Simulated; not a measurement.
# How InP expands on heating

InP (space group F4̄3m, No. 216), a = 5.960 Å. Computed with PBE phonons from the program in the quasi-harmonic approximation.

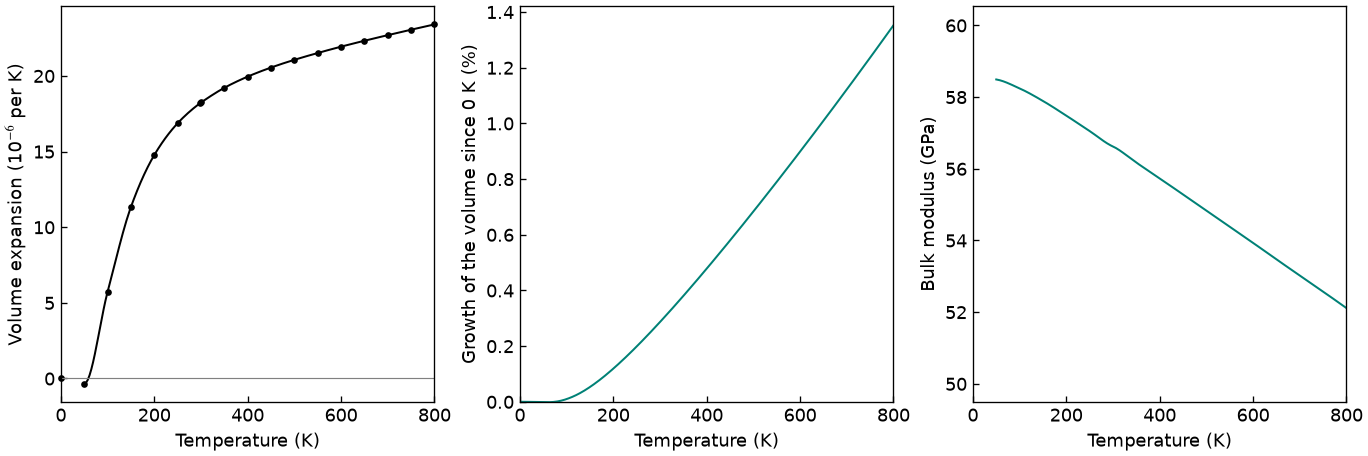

At 300 K the volume grows by 18.2 × 10⁻⁶ per kelvin, which is 6.1 × 10⁻⁶ for a length. Below about 60 K the coefficient is negative: there the crystal contracts as it warms. From 0 to 800 K the volume grows by 1.35 % in all. The bulk modulus falls from 59 GPa near 0 K to 52 GPa at 800 K. These are quasi-harmonic values: phonons at several volumes, no other anharmonic effects.

Measured cost: 14 min on 8 threads of Arm Neoverse V2, shared host (DFPT phonons and thermal expansion, PBE, InP, 2 atoms, k-mesh 12×12×12, cutoff 487.2 eV, q-mesh 4×4×4).
